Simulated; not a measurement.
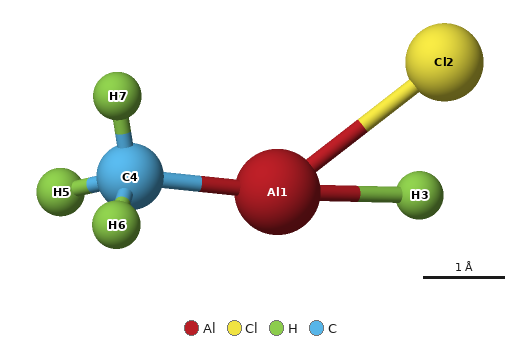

Fig. 1: The structure (ball-and-stick view, seen at a tilt; atoms are numbered from 1 in the order of the input). Sticks mark near contacts.

**Single-point calculation, with input and output: CH4AlCl**

- system: CH4AlCl
- method: RHF-CCSD(T), frozen core/def2-TZVPP

The geometry is a randomly displaced structure. Figures and captions count atoms from 1; the log counts them from 0 in places.

## Input file
```yaml
crystal:
  periodic: [false, false, false]
  atoms:
    - {symbol: Al, position_ang: [-0.198200, -0.748100, -0.249600]}
    - {symbol: Cl, position_ang: [1.713100, -1.972400, -1.567300]}
    - {symbol: H, position_ang: [-0.082400, -2.329200, -1.413000]}
    - {symbol: C, position_ang: [-0.340000, 0.966700, 0.652800]}
    - {symbol: H, position_ang: [-1.178700, 1.709200, 0.255100]}
    - {symbol: H, position_ang: [-0.434600, 0.838100, 1.719200]}
    - {symbol: H, position_ang: [0.559600, 1.505600, 0.519200]}
basis:
  gaussian: {orbitals: def2-TZVPP}
correlation: {method: ccsd_t}
output: {forces: true}
```

## Log
```
Functional definition: HF
  name "HF"
  cite "Fock, Z. Phys. 61, 126 (1930) doi:10.1007/BF01340294"
  parent pbe
  exchange = exact_x
  correlation = 0
991 factors; integrals over basis functions are off by at most 1.0e-3 eV
mean field evaluation 1: about -20176.3042 eV, gradient 2.9e1 eV
mean field evaluation 2: about -20176.4072 eV, gradient 2.9e1 eV
mean field evaluation 4: about -20178.8526 eV, gradient 2.4e0 eV
mean field evaluation 8: about -20178.9119 eV, gradient 3.2e-1 eV
mean field evaluation 16: about -20178.9144 eV, gradient 2.7e-6 eV
mean field -20178.91443211 eV, -741.5614276206 hartree, gradient 2.7e-6 eV, S^2 0.000000; 0 other end points of the search recorded, 0 dependent functions left out; unrestricted orbitals would lower it
11 core orbitals not correlated: weight in the atoms' cores, before any rotation towards them, 1.000 or more for the frozen orbitals, at most 0.000 for the correlated occupied ones
reference -20178.91443211 eV, -741.5614276206 hartree; 9, 9 occupied and 151, 151 virtual orbitals, 991 factors
second order -12.75098598 eV of doubles, -0.00000000 eV of singles
cycle   1  -13.39673502 eV  change   -6.5e-1 eV  update   9.3e-2
cycle   2  -13.72973781 eV  change   -3.3e-1 eV  update   3.4e-2
cycle   3  -13.83985845 eV  change   -1.1e-1 eV  update   2.1e-2
cycle   4  -13.83176541 eV  change    8.1e-3 eV  update   5.7e-3
cycle   5  -13.82851100 eV  change    3.3e-3 eV  update   2.7e-3
cycle   6  -13.82902076 eV  change   -5.1e-4 eV  update   1.0e-3
cycle   7  -13.82898879 eV  change    3.2e-5 eV  update   5.4e-4
cycle   8  -13.82904281 eV  change   -5.4e-5 eV  update   2.7e-4
cycle   9  -13.82909522 eV  change   -5.2e-5 eV  update   1.2e-4
cycle  10  -13.82903602 eV  change    5.9e-5 eV  update   5.0e-5
cycle  11  -13.82904148 eV  change   -5.5e-6 eV  update   2.3e-5
cycle  12  -13.82904752 eV  change   -6.0e-6 eV  update   1.0e-5
cycle  13  -13.82905449 eV  change   -7.0e-6 eV  update   5.3e-6
cycle  14  -13.82905696 eV  change   -2.5e-6 eV  update   2.5e-6
```

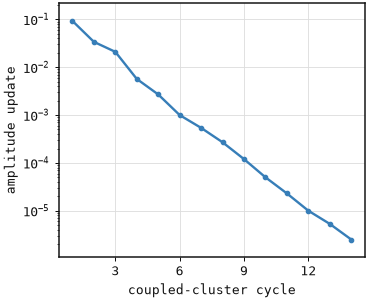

Fig. 2: Convergence of the coupled-cluster equations: amplitude update against the coupled-cluster cycle. The residual falls at every step.

```
perturbative correction -0.64547813 eV, -0.0237208837 hartree
the calculation of the forces begins
Total energy: -20193.38896720 eV, -742.0933569740 hartree
Atom 0 at    -0.198200    -0.748100    -0.249600 Å, force     0.134687    -2.407625    -1.913542 eV/Å
Atom 1 at     1.713100    -1.972400    -1.567300 Å, force     0.118809     0.838847     0.499881 eV/Å
Atom 2 at    -0.082400    -2.329200    -1.413000 Å, force    -0.821773     1.399123     1.300168 eV/Å
Atom 3 at    -0.340000     0.966700     0.652800 Å, force    -1.796288     1.356536    -0.973488 eV/Å
Atom 4 at    -1.178700     1.709200     0.255100 Å, force     1.452078    -1.826361     0.806975 eV/Å
Atom 5 at    -0.434600     0.838100     1.719200 Å, force    -0.369733    -0.097305     0.498635 eV/Å
Atom 6 at     0.559600     1.505600     0.519200 Å, force     1.282220     0.736785    -0.218629 eV/Å
Dipole moment:    -0.431684     0.587652     0.507323 e Å
```

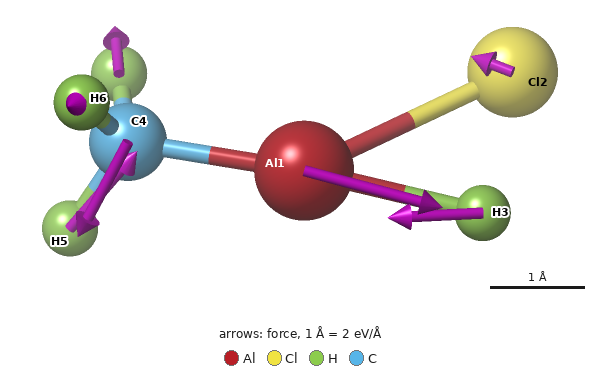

Fig. 3: Forces on the atoms as pink arrows (ball-and-stick view, seen at a tilt; atoms are numbered from 1 in the order of the input). The largest act on Al1 (3.08 eV/Å); H5 (2.47 eV/Å); C4 (2.45 eV/Å); H3 (2.08 eV/Å), among others. The geometry is not a stationary point of this energy.

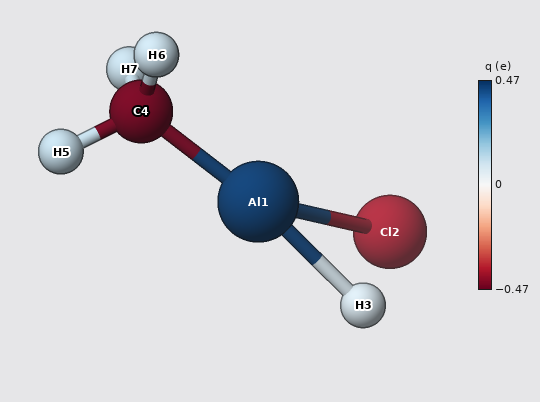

Fig. 4: Mulliken charges, as the colour of each atom (ball-and-stick view, seen at a tilt; atoms are numbered from 1 in the order of the input). By element: Al +0.44, Cl −0.39, H +0.07 to +0.11 and C −0.45 e.

## Summary

```tsv
quantity	value
outcome	converged
total energy	−20193.3890 eV
mean-field energy	−20178.9144 eV
CCSD correlation	−13.8291 eV
(T) correction	−0.6455 eV
T1 diagnostic	0.016
SCF solution under orbital rotations	stable within restricted orbitals
largest force (length of the vector)	3.078 eV/Å
dipole moment	4.27 D
hardware	4 CPU threads, shared host
wall time	56 s (CPU time 3.5 min)
peak memory	2.6 GiB
```
